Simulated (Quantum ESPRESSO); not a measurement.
# Magnetic state of CeAs from several starts

Aim: find out which collinear order of CeAs costs least.

Calculated with Quantum ESPRESSO 7.5; PBE with U = 6 eV on Ce f (atomic projectors); plane waves with SSSP 1.3 efficiency PBE potentials, no spin-orbit coupling.

## (1) Starting point

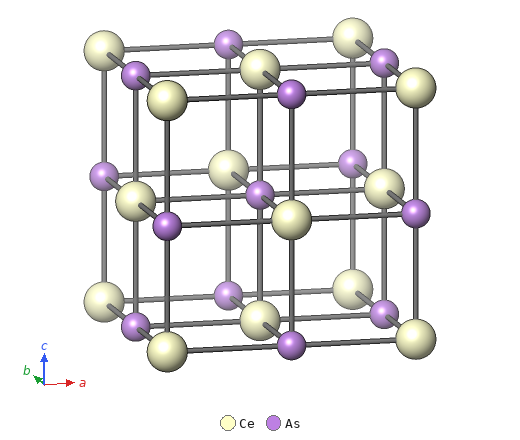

The cell as given, slightly off an axis (cerium light yellow, arsenic purple). This picture shows the conventional cell, with its axes. Some periodic images of atoms are drawn too.

The cell comes from the Crystallography Open Database.

## (2) Start 1: ferro +

The signs are those of the starting moments on the seeded atoms, the atoms that are given a moment.

The input, pw.in:

```
&CONTROL
  calculation = 'scf'
  prefix = 'pwscf'
  outdir = './tmp'
  pseudo_dir = './pseudo'
  disk_io = 'nowf'
/
&SYSTEM
  ibrav = 0
  celldm(1) = 8
  nat = 2
  ntyp = 2
  ecutwfc = 75
  ecutrho = 600
  nbnd = 15
  occupations = 'smearing'
  smearing = 'fd'
  degauss = 0.00734986
  nspin = 2
  starting_magnetization(1) = 0.0833
  starting_magnetization(2) = 0
/
&ELECTRONS
  conv_thr = 4d-09
  electron_maxstep = 150
  mixing_beta = 0.3
/
ATOMIC_SPECIES
Ce    140.1160 Ce.paw.z_12.atompaw.wentzcovitch.v1.2.upf
As     74.9216 As.pbe-n-rrkjus_psl.0.2.UPF
CELL_PARAMETERS alat
   0.0000000000000    0.7157337697020    0.7157337697020
   0.7157337697020    0.0000000000000    0.7157337697020
   0.7157337697020    0.7157337697020    0.0000000000000
ATOMIC_POSITIONS crystal
Ce      0.0000000000    0.0000000000    0.0000000000
As      0.5000000000    0.5000000000    0.5000000000
K_POINTS automatic
8 8 8 0 0 0
HUBBARD {atomic}
U Ce-4f 6.0000
```

The run is started by

```
$ OMP_NUM_THREADS=1 mpirun -n 4 pw.x -nk 4 -in pw.in > pw.out
```

The log of the run:

```text
Program PWSCF v.7.5 starts

     file Ce.paw.z_12.atompaw.wentzcovitch.v1.2.upf: wavefunction(s)  6S 0P 5D 0D 4F 0F renormalized
     Message from routine setup:
     using ibrav=0 with symmetry is DISCOURAGED, use correct ibrav instead

     K-points division:     npool     =       4
     Subspace diagonalization in iterative solution of the eigenvalue problem:

     G-vector sticks info
     --------------------
     sticks:   dense  smooth     PW     G-vecs:    dense   smooth      PW
     Sum        2713    1369    397                93321    33079    5161

     Using Slab Decomposition

     bravais-lattice index     =            0
     lattice parameter (alat)  =       8.0000  a.u.
     unit-cell volume          =     375.4521 (a.u.)^3
     number of atoms/cell      =            2
     number of atomic types    =            2
     number of electrons       =        17.00
     number of Kohn-Sham states=           15
     kinetic-energy cutoff     =      75.0000  Ry
     charge density cutoff     =     600.0000  Ry
     scf convergence threshold =      4.0E-09
     mixing beta               =       0.3000
     number of iterations used =            8  plain     mixing
     Exchange-correlation= PBE
                           (   1   4   3   4   0   0   0)
     Hubbard projectors: atomic
     Hubbard parameters of DFT+U (Dudarev formulation) in eV:
     U(Ce-4f) =  6.0000

     Internal variables: lda_plus_u =T, lda_plus_u_kind = 0

     Internal variables: orbital_resolved =F, hub_pot_fix =F, apply_U = F

     celldm(1)=   8.000000  celldm(2)=   0.000000  celldm(3)=   0.000000
     celldm(4)=   0.000000  celldm(5)=   0.000000  celldm(6)=   0.000000

     crystal axes: (cart. coord. in units of alat)
               a(1) = (   0.000000   0.715734   0.715734 )
               a(2) = (   0.715734   0.000000   0.715734 )
               a(3) = (   0.715734   0.715734   0.000000 )

     reciprocal axes: (cart. coord. in units 2 pi/alat)
               b(1) = ( -0.698584  0.698584  0.698584 )
               b(2) = (  0.698584 -0.698584  0.698584 )
               b(3) = (  0.698584  0.698584 -0.698584 )

     PseudoPot. # 1 for Ce read from file:
     Ce.paw.z_12.atompaw.wentzcovitch.v1.2.upf
     Pseudo is Projector augmented-wave + core cor, Zval = 12.0
     Generated using ATOMPAW code
     Shape of augmentation charge: BESSEL
     Using radial grid of 1102 points,  8 beta functions with:
                l(1) =   0
                l(2) =   0
                l(3) =   1
                l(4) =   1
                l(5) =   2
                l(6) =   2
                l(7) =   3
                l(8) =   3
     Q(r) pseudized with 0 coefficients

     PseudoPot. # 2 for As read from file:
     As.pbe-n-rrkjus_psl.0.2.UPF
     Pseudo is Ultrasoft + core correction, Zval =  5.0
     Generated using "atomic" code by A. Dal Corso  v.5.0.99 svn rev. 10869
     Using radial grid of 1209 points,  4 beta functions with:
                l(1) =   0
                l(2) =   0
                l(3) =   1
                l(4) =   1
     Q(r) pseudized with 0 coefficients

     atomic species   valence    mass     pseudopotential
     Ce               12.00   140.11600     Ce( 1.00)
     As                5.00    74.92160     As( 1.00)

     Starting magnetic structure
     atomic species   magnetization
     Ce              0.083
     As              0.000

     48 Sym. Ops., with inversion, found

   Cartesian axes

     site n.     atom                  positions (alat units)
         1        Ce     tau(   1) = (   0.0000000   0.0000000   0.0000000  )
         2        As     tau(   2) = (   0.7157338   0.7157338   0.7157338  )

     number of k points=    29  Fermi-Dirac smearing, width (Ry)=  0.0073
                       cart. coord. in units 2pi/alat
        k(    1) = (   0.0000000   0.0000000   0.0000000), wk =   0.0019531
        k(    2) = (   0.0873230   0.0873230  -0.0873230), wk =   0.0156250
        k(    3) = (   0.1746459   0.1746459  -0.1746459), wk =   0.0156250
        k(    4) = (   0.2619689   0.2619689  -0.2619689), wk =   0.0156250
        k(    5) = (  -0.3492919  -0.3492919   0.3492919), wk =   0.0078125
        [... 24 further k-points ...]

     Dense  grid:    93321 G-vectors     FFT dimensions: (  64,  64,  64)

     Smooth grid:    33079 G-vectors     FFT dimensions: (  45,  45,  45)

     Generating pointlists ...
     new r_m :   0.2952 (alat units)  2.3619 (a.u.) for type    1
     new r_m :   0.2952 (alat units)  2.3619 (a.u.) for type    2

     Initial potential from superposition of free atoms

     starting charge      16.9928, renormalised to      17.0000

     STARTING HUBBARD OCCUPATIONS:

     =================== HUBBARD OCCUPATIONS ===================
     ------------------------ ATOM    1 ------------------------
     Tr[ns(  1)] (up, down, total) =   1.00000  0.00000  1.00000
     Atomic magnetic moment for atom   1 =   1.00000
     [... lines left out ...]
     Number of occupied Hubbard levels =    1.0000

     Atomic wfc used for Hubbard projectors are NOT orthogonalized

     Starting wfcs are   36 randomized atomic wfcs
     Checking if some PAW data can be deallocated...

     Self-consistent Calculation

     iteration #  1     ecut=    75.00 Ry     beta= 0.30
     Davidson diagonalization with overlap
     ethr =  1.00E-02,  avg # of iterations =  1.9

     =================== HUBBARD OCCUPATIONS ===================
     ------------------------ ATOM    1 ------------------------
     Tr[ns(  1)] (up, down, total) =   0.18207  0.06857  0.25064
     Atomic magnetic moment for atom   1 =   0.11350
     [... lines left out ...]
     Number of occupied Hubbard levels =    0.2506

     total energy              =    -500.14646183 Ry
     estimated scf accuracy    <       0.46977997 Ry

     total magnetization       =     0.27 Bohr mag/cell
     absolute magnetization    =     0.31 Bohr mag/cell

     iteration #  2     ecut=    75.00 Ry     beta= 0.30
     Davidson diagonalization with overlap
     ethr =  2.76E-03,  avg # of iterations =  2.6

     total energy              =    -500.21914657 Ry
     estimated scf accuracy    <       0.14249880 Ry

     total magnetization       =     0.99 Bohr mag/cell
     absolute magnetization    =     1.07 Bohr mag/cell

     iteration #  3     ecut=    75.00 Ry     beta= 0.30
     Davidson diagonalization with overlap
     ethr =  8.38E-04,  avg # of iterations =  2.6

     negative rho (up, down):  0.000E+00 4.944E-06

     total energy              =    -500.24332759 Ry
     estimated scf accuracy    <       0.02349483 Ry

     total magnetization       =     0.62 Bohr mag/cell
     absolute magnetization    =     0.66 Bohr mag/cell

     [... further iterations left out ...]

     iteration # 20     ecut=    75.00 Ry     beta= 0.30
     Davidson diagonalization with overlap
     ethr =  6.38E-10,  avg # of iterations =  6.9

     negative rho (up, down):  0.000E+00 3.125E-03

     total energy              =    -500.26202657 Ry
     estimated scf accuracy    <       0.00000008 Ry

     total magnetization       =     0.77 Bohr mag/cell
     absolute magnetization    =     0.83 Bohr mag/cell

     iteration # 21     ecut=    75.00 Ry     beta= 0.30
     Davidson diagonalization with overlap
     ethr =  4.58E-10,  avg # of iterations =  1.6

     negative rho (up, down):  0.000E+00 3.139E-03

     total energy              =    -500.26202657 Ry
     estimated scf accuracy    <       0.00000007 Ry

     total magnetization       =     0.77 Bohr mag/cell
     absolute magnetization    =     0.83 Bohr mag/cell

     iteration # 22     ecut=    75.00 Ry     beta= 0.30
     Davidson diagonalization with overlap
     ethr =  4.22E-10,  avg # of iterations =  1.5

     negative rho (up, down):  0.000E+00 3.141E-03

     total energy              =    -500.26202657 Ry
     estimated scf accuracy    <          9.3E-09 Ry

     total magnetization       =     0.77 Bohr mag/cell
     absolute magnetization    =     0.83 Bohr mag/cell

     iteration # 23     ecut=    75.00 Ry     beta= 0.30
     Davidson diagonalization with overlap
     ethr =  5.46E-11,  avg # of iterations =  4.8

     negative rho (up, down):  0.000E+00 3.143E-03

     Magnetic moment per site  (integrated on atomic sphere of radius R)
     atom   1 (R=0.295)  charge=  9.0799  magn=  0.7430
     atom   2 (R=0.295)  charge=  4.1351  magn= -0.0304

     End of self-consistent calculation

     =================== HUBBARD OCCUPATIONS ===================
     ------------------------ ATOM    1 ------------------------
     Tr[ns(  1)] (up, down, total) =   0.84130  0.06958  0.91088
     Atomic magnetic moment for atom   1 =   0.77172
     [... lines left out ...]
     Number of occupied Hubbard levels =    0.9109

     [... lines left out ...]
     the Fermi energy is    10.2734 ev

!    total energy              =    -500.26202657 Ry
     estimated scf accuracy    <          3.7E-09 Ry
     smearing contrib. (-TS)   =      -0.01249932 Ry
     internal energy E=F+TS    =    -500.24952725 Ry

     The total energy is F=E-TS. E is the sum of the following terms:
     one-electron contribution =      -5.88422355 Ry
     hartree contribution      =      12.22398163 Ry
     xc contribution           =     -22.90881584 Ry
     ewald contribution        =     -79.08052504 Ry
     Hubbard energy            =       0.16351301 Ry
     one-center paw contrib.   =    -404.76345747 Ry

     total magnetization       =     0.77 Bohr mag/cell
     absolute magnetization    =     0.83 Bohr mag/cell

     convergence has been achieved in  23 iterations

=------------------------------------------------------------------------------=
   JOB DONE.
=------------------------------------------------------------------------------=
```

It took 89 s on 4 MPI ranks of Arm Neoverse V1, shared host; peak memory 1.4 GiB; 5.9 min of CPU time.

Spin moment in the atom's sphere by atom:

| atom | spin moment in the atom's sphere (μB) |
| --- | --- |
| Ce1 | 0.743 |
| As2 | -0.030 |

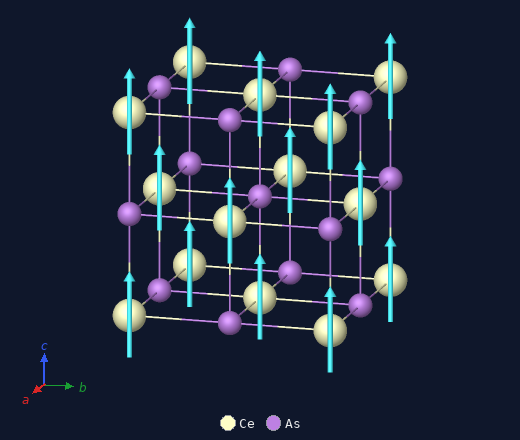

Spin moment in the atom's sphere as arrows, the longest 0.743 μB. Up and down stand for the sign. Arrows give size and sign along the axis of quantisation, drawn up and down the page. Some periodic images of atoms are drawn too.

Read from the output:

| Quantity | Value |
| --- | --- |
| smearing term TS | 0.1701 eV |
| magnetization | 0.771 μB |
| absolute magnetization | 0.835 μB |
| final state | ferromagnetic |

(Part 1 of 2 ends here.)

[Logs and program files are shortened in this print: banners, set-up blocks, solver, clock and traceback lines can be left out without a mark of their own.]

[Logs are printed without paths, hosts, clocks, repeated set-up lines and the standing remarks that a program may print on its own settings, such as how far it seeks lower states.]

[Hosts, paths, dates, database ids (printed as entryN), source tags and the programs' standing remarks are cut or masked in the printed files.]

[Where a cell is said to come from a database of computed structures, the database is the Materials Project.]
